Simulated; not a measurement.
# Single-point calculation, with input and output: C15H12

C15H12, computed with RHF-MP2, frozen core/def2-SVP.

The geometry comes from this level: PBE-D4/def2-SVP.

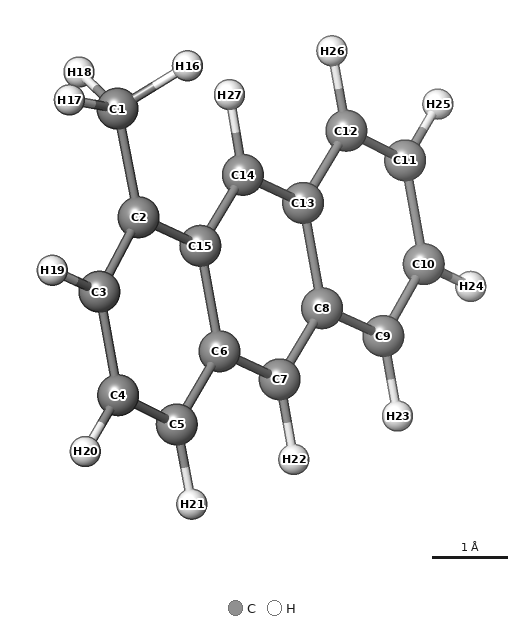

The input geometry (ball-and-stick view, seen at a tilt; atoms are numbered from 1 in the order of the input).

**Key numbers**

| quantity | value |
| --- | --- |
| outcome | converged |
| total energy | −15689.1247 eV |
| mean-field energy | −15635.8111 eV |
| SCF solution under orbital rotations | stable within restricted orbitals |
| HOMO | −6.97 eV |
| LUMO | 1.37 eV |
| hardware | 4 threads of Intel Xeon @ 2.50GHz, 180 GiB of memory available, shared host |
| wall time | 75 s (CPU time 3.5 min) |
| peak memory | 1.4 GiB |

**Input**
```yaml
crystal:
  periodic: [false, false, false]
  atoms:
    - {symbol: C, position_ang: [-2.765128, 1.894826, -0.615261]}
    - {symbol: C, position_ang: [-2.396870, 0.502210, -0.177023]}
    - {symbol: C, position_ang: [-3.377422, -0.435945, 0.107430]}
    - {symbol: C, position_ang: [-3.056195, -1.762656, 0.523208]}
    - {symbol: C, position_ang: [-1.740123, -2.152358, 0.657041]}
    - {symbol: C, position_ang: [-0.679329, -1.231146, 0.377976]}
    - {symbol: C, position_ang: [0.671896, -1.605479, 0.507284]}
    - {symbol: C, position_ang: [1.723984, -0.710283, 0.236693]}
    - {symbol: C, position_ang: [3.101976, -1.081485, 0.365262]}
    - {symbol: C, position_ang: [4.108463, -0.176202, 0.090288]}
    - {symbol: C, position_ang: [3.790774, 1.153132, -0.327124]}
    - {symbol: C, position_ang: [2.473714, 1.547918, -0.462267]}
    - {symbol: C, position_ang: [1.400653, 0.639211, -0.187962]}
    - {symbol: C, position_ang: [0.048003, 1.014158, -0.316355]}
    - {symbol: C, position_ang: [-1.007295, 0.120906, -0.046577]}
    - {symbol: H, position_ang: [-2.364817, 2.662910, 0.080084]}
    - {symbol: H, position_ang: [-3.863591, 2.020591, -0.661926]}
    - {symbol: H, position_ang: [-2.353539, 2.131189, -1.619514]}
    - {symbol: H, position_ang: [-4.436619, -0.149588, 0.008773]}
    - {symbol: H, position_ang: [-3.870404, -2.471727, 0.737322]}
    - {symbol: H, position_ang: [-1.481696, -3.173208, 0.978763]}
    - {symbol: H, position_ang: [0.911835, -2.631679, 0.829470]}
    - {symbol: H, position_ang: [3.341926, -2.107155, 0.686937]}
    - {symbol: H, position_ang: [5.163209, -0.473712, 0.193097]}
    - {symbol: H, position_ang: [4.604962, 1.861929, -0.542277]}
    - {symbol: H, position_ang: [2.225992, 2.571813, -0.784034]}
    - {symbol: H, position_ang: [-0.174341, 2.041811, -0.639326]}
basis:
  gaussian: {orbitals: def2-SVP, initial_orbitals: start.molden}
correlation: {method: mp2}
scf: {omitted_lower_state_checks: [starts]}
output: {orbitals: {seedname: orbitals}}
```

Launched with:
```bash
dft run in.yaml --threads 4 --pin off --events-out ev --progress --plain --max-ram 6963MiB
```

**Log**
```
Functional definition: HF
  name "HF"
  cite "Fock, Z. Phys. 61, 126 (1930) doi:10.1007/BF01340294"
  parent pbe
  exchange = exact_x
  correlation = 0
these checks for a lower state are left out or cut short: starts
2815 factors; integrals over basis functions are off by at most 1.3e-3 eV
mean field evaluation 1: about -15634.0455 eV, gradient 3.2e1 eV
mean field evaluation 2: about -15635.7826 eV, gradient 1.4e0 eV
mean field evaluation 4: about -15635.8110 eV, gradient 1.6e-1 eV
mean field evaluation 8: about -15635.8111 eV, gradient 3.0e-6 eV
mean field -15635.81105647 eV, -574.6054579919 hartree, gradient 3.0e-6 eV, S^2 0.000000; 0 other end points of the search recorded, 0 dependent functions left out; unrestricted orbitals would lower it
mean field evaluation 16: about -15636.6482 eV, gradient 1.8e0 eV
unrestricted determinant -15636.81904797 eV, -574.6425009963 hartree, S^2 1.8871
15 core orbitals not correlated: weight in the atoms' cores, before any rotation towards them, 1.000 or more for the frozen orbitals, at most 0.000 for the correlated occupied ones
reference -15635.81105647 eV, -574.6054579919 hartree; 36, 36 occupied and 219, 219 virtual orbitals, 2815 factors
second order -53.31363655 eV of doubles, -0.00000000 eV of singles
Total energy: -15689.12469302 eV, -576.5646979976 hartree
Checks for a lower state left out: starts
```

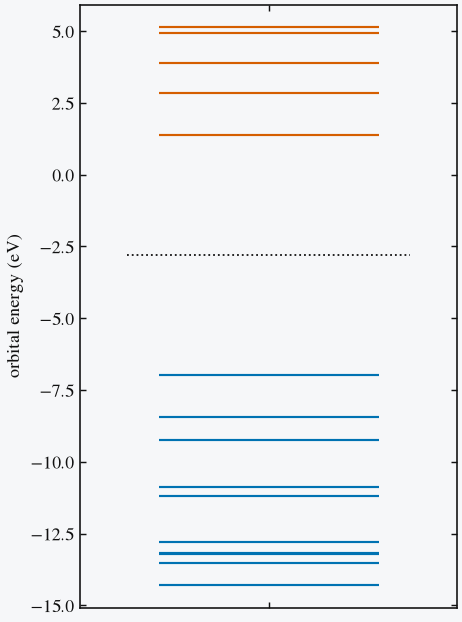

Orbital energies near the frontier; the dotted line parts filled from empty levels, and levels within 0.02 eV of each other stand side by side. Highest filled −6.97 eV, lowest empty 1.37 eV, 8.34 eV apart.
